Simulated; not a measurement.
# MoTe₂: electron bands, by element

Four layers of MoTe₂, a = 3.518 Å in the plane. Computed with PBE and spin–orbit coupling (a plane-wave cutoff of 420 eV and 12 × 12 × 1 k-points). The size of the dots shows how much of each state lies on each element, as shares of the weight projected on atoms.

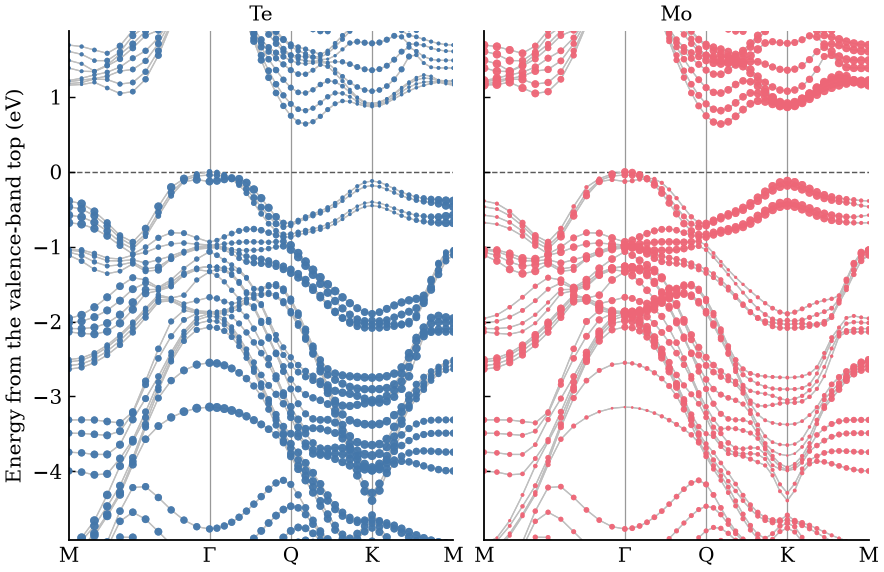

At the valence-band top, at Γ, 64 % of the weight lies on Mo and 36 % on Te. At the conduction-band bottom, between Q and K (about 18 % of the way from Q), 67 % of the weight lies on Mo and 33 % on Te. Along this path the valence-band top lies at Γ and the conduction-band bottom between Q and K (about 18 % of the way from Q). That makes an indirect gap of 0.64 eV. Vertical transitions start at 0.99 eV, at K. Gaps from PBE tend to fall short of measured ones, often by a third or more.

Run time: 13 min on 4 threads of Arm Neoverse V2, shared host (SCF and bands, PBE+D3(BJ), spin-orbit, Te2Mo, 12 atoms, k-mesh 12×12×1, cutoff 420 eV).
